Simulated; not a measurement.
# Ra: phonon dispersion

Ra (space group Im3̄m, No. 229); a = 5.148 Å. The phonons were computed with PBEsol by linear response on a 4 × 4 × 4 mesh of wavevectors. The density of states beside it is slightly smoothed.

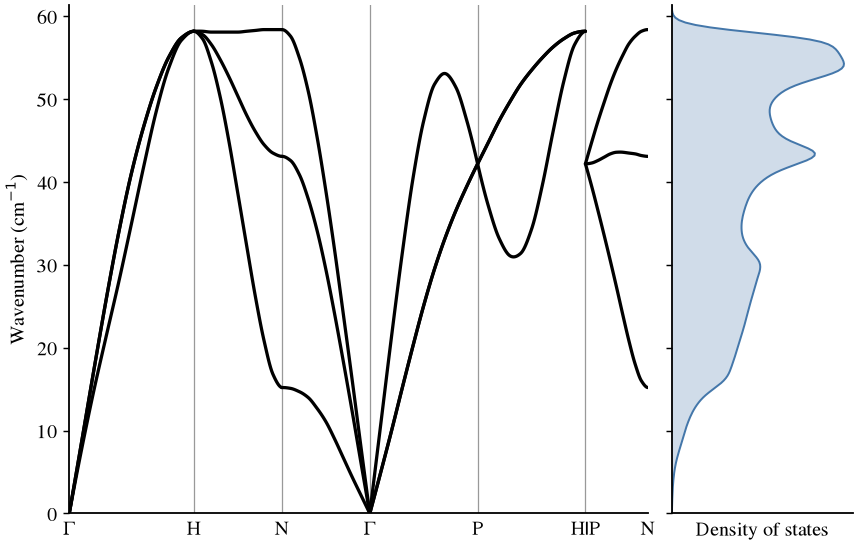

**How many atoms does the primitive cell hold, judging by the number of branches?** One: there are 3 branches, three for each atom.

**What is the highest frequency on the path, in cm⁻¹ and in THz?** 58.4 cm⁻¹, which is 1.75 THz.

**Which of the acoustic branches coincide along a line from Γ?** Along Γ–P, for example, the two lowest branches coincide: they are the transverse acoustic pair, which reaches 42.2 cm⁻¹ at P.

The run (DFPT phonons, PBEsol, Ra, 1 atom, k-mesh 12×12×12, cutoff 540 eV, q-mesh 4×4×4) took 1.7 min on 8 threads of Intel Xeon Platinum 8488C (Sapphire Rapids), shared host.
